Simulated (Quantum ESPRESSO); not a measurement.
# EuSe: exchange couplings by hand from total energies

Can a spin model with one coupling foretell the energy of a further order of EuSe?

Main program and level: Quantum ESPRESSO 7.5; PBE with U = 6 eV on Eu f (atomic projectors); plane waves with SSSP 1.3 efficiency PBE potentials, no spin-orbit coupling.

**1. Set-up**

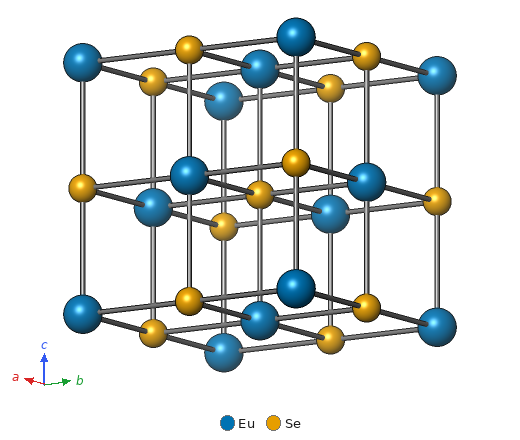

The starting structure, seen from a free direction (europium blue, selenium orange). This picture shows the conventional cell, with its axes. Some periodic images of atoms are drawn too.

The cell comes from the Crystallography Open Database.

**2. The parallel order**

All energies count from this run.

The input, pw.in:

```
&CONTROL
  calculation = 'scf'
  prefix = 'pwscf'
  outdir = './tmp'
  pseudo_dir = './pseudo'
  disk_io = 'nowf'
/
&SYSTEM
  ibrav = 0
  celldm(1) = 8
  nat = 2
  ntyp = 2
  ecutwfc = 50
  ecutrho = 400
  nbnd = 22
  occupations = 'smearing'
  smearing = 'fd'
  degauss = 0.00367493
  nspin = 2
  starting_magnetization(1) = 0.4118
  starting_magnetization(2) = 0
/
&ELECTRONS
  conv_thr = 4d-09
  electron_maxstep = 150
  mixing_beta = 0.3
/
ATOMIC_SPECIES
Eu    151.9640 Eu.paw.z_17.atompaw.wentzcovitch.v1.2.upf
Se     78.9710 Se_pbe_v1.uspp.F.UPF
CELL_PARAMETERS alat
   0.0000000000000    0.7312059023474    0.7312059023474
   0.7312059023474    0.0000000000000    0.7312059023474
   0.7312059023474    0.7312059023474    0.0000000000000
ATOMIC_POSITIONS crystal
Eu      0.0000000000    0.0000000000    0.0000000000
Se      0.5000000000    0.5000000000    0.5000000000
K_POINTS automatic
6 6 6 0 0 0
HUBBARD {atomic}
U Eu-4f 6.0000
```

Launch:

```sh
$ OMP_NUM_THREADS=1 mpirun -n 4 pw.x -nk 4 -in pw.in > pw.out
```

Log:

```text
Program PWSCF v.7.5 starts
     [... lines left out ...]
     number of atoms/cell      =            2
     [... lines left out ...]
     number of electrons       =        23.00
     number of Kohn-Sham states=           22
     kinetic-energy cutoff     =      50.0000  Ry
     charge density cutoff     =     400.0000  Ry
     scf convergence threshold =      4.0E-09
     [... lines left out ...]
     48 Sym. Ops., with inversion, found
     [... lines left out ...]
     number of k points=    16  Fermi-Dirac smearing, width (Ry)=  0.0037
     [... lines left out ...]
     iteration # 13     ecut=    50.00 Ry     beta= 0.30
     [... lines left out ...]
     Magnetic moment per site  (integrated on atomic sphere of radius R)
     atom   1 (R=0.302)  charge= 14.8559  magn=  6.8855
     atom   2 (R=0.302)  charge=  5.2516  magn= -0.0651
     [... lines left out ...]
     Tr[ns(  1)] (up, down, total) =   6.94040  0.01193  6.95233
     [... lines left out ...]
     the Fermi energy is     8.9242 ev
!    total energy              =    -686.41330918 Ry
     estimated scf accuracy    <          7.5E-10 Ry
     smearing contrib. (-TS)   =      -0.00000716 Ry
     [... lines left out ...]
     total magnetization       =     7.00 Bohr mag/cell
     absolute magnetization    =     7.13 Bohr mag/cell
     convergence has been achieved in  13 iterations
   JOB DONE.
```

It took 32 s on 4 MPI ranks of Intel Xeon Platinum 8488C (Sapphire Rapids), shared host; peak memory 0.86 GiB.

Spin moment in the atom's sphere by atom:

```csv
atom,spin moment in the atom's sphere (μB)
Eu1,6.89
Se2,-0.07
```

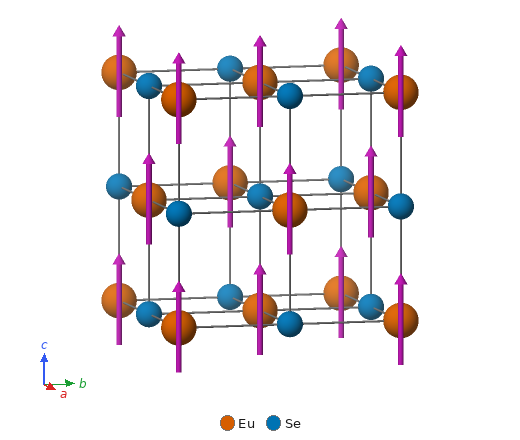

Spin moment in the atom's sphere as arrows, the longest 6.89 μB. Up and down stand for the sign. Arrows give size and sign along the axis of quantisation, drawn up and down the page. Some periodic images of atoms are drawn too.

Read from the output:

```
smearing term TS       : 9.74e-5 eV
magnetization          : 7 μB
absolute magnetization : 7.135 μB
final state            : ferromagnetic
```

**3. The orders used for the fit**

The other orders were run with the same settings, on meshes that hold the same points. Free energies are divided by the number of Eu atoms; q is in fractions of the reciprocal vectors of the first run's cell.

```csv
order,atoms,mesh,free energy (eV),eV per Eu,largest moment (μB)
F +,2,6×6×6,-9339.1288,-9339.1288,6.89
"AF q=(0,0,1/2) +-",4,6×6×3,-18678.2518,-9339.1259,6.89
```

**4. Counting neighbours**

With E = −Σ J e_i·e_j over ordered pairs of unit vectors, turning a neighbour from parallel to opposed costs 2J a Eu atom. So an order lies 2 Σ n J over the parallel one, n being the opposed neighbours in each shell.

```csv
shell,distance (Å),neighbours,"opposed in AF q=(0,0,1/2) +-","opposed in AF q=(0,1/2,1/2) +-"
J1,4.38,12,6,8
J2,6.19,6,6,0
```

Only J1 is kept, as an effective coupling that takes up all reversed shells.

**5. Solving**

```
2 × 6 × J1 = +3.0 meV    (AF q=(0,0,1/2) +-)
J1 = +0.25 meV
```

**6. The test**

The couplings now give the orders that were left out:

```
2 × 8 × (+0.25) = +4.0 meV    (AF q=(0,1/2,1/2) +-)
```

The runs themselves:

```csv
order,atoms,mesh,free energy (eV),eV per Eu,largest moment (μB),over the parallel order (meV),foretold (meV)
"AF q=(0,1/2,1/2) +-",4,6×3×6,-18678.2450,-9339.1225,6.88,+6.4,+4.0
```

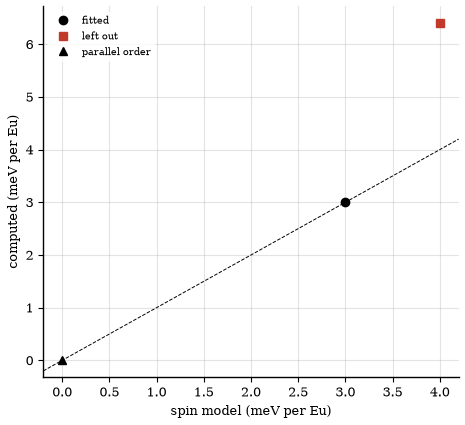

Computed energies of the orders against the model; the dashed line marks agreement.

**7. One more shell**

One way to take up the miss is the next shell. Both differences then fix both couplings, and no order is left for a test.

```
2 × 6 × J1 + 2 × 6 × J2 = +3.0 meV    (AF q=(0,0,1/2) +-)
2 × 8 × J1 = +6.4 meV    (AF q=(0,1/2,1/2) +-)
J1 = +0.40 meV
J2 = -0.15 meV
```

**8. Outcome**

```
effective J1 (Eu–Eu at 4.38 Å)      : 0.25 meV
largest miss on the orders left out : 2.4 meV
J1 with two shells                  : 0.4 meV
J2 with two shells                  : -0.15 meV
```

What this shows: The model misses the order left out by 2.4 meV, 38 % of the largest energy difference, so it fails: these couplings alone don't describe the crystal. With the next shell added the couplings are J1 = +0.40 and J2 = -0.15 meV, untested. The largest moment changes by 0.13 % between the orders. Shells that were dropped are folded into the couplings or show in the miss. The 4f shell is half filled, so the spin-only picture is fair.

[Logs and program files are shortened in this print: banners, set-up blocks, solver, clock and traceback lines can be left out without a mark of their own.]

[Logs are printed without paths, hosts, clocks, repeated set-up lines and the standing remarks that a program may print on its own settings, such as how far it seeks lower states.]

[Hosts, paths, dates, database ids (printed as entryN), source tags and the programs' standing remarks are cut or masked in the printed files.]

[Where a cell is said to come from a database of computed structures, the database is the Materials Project.]
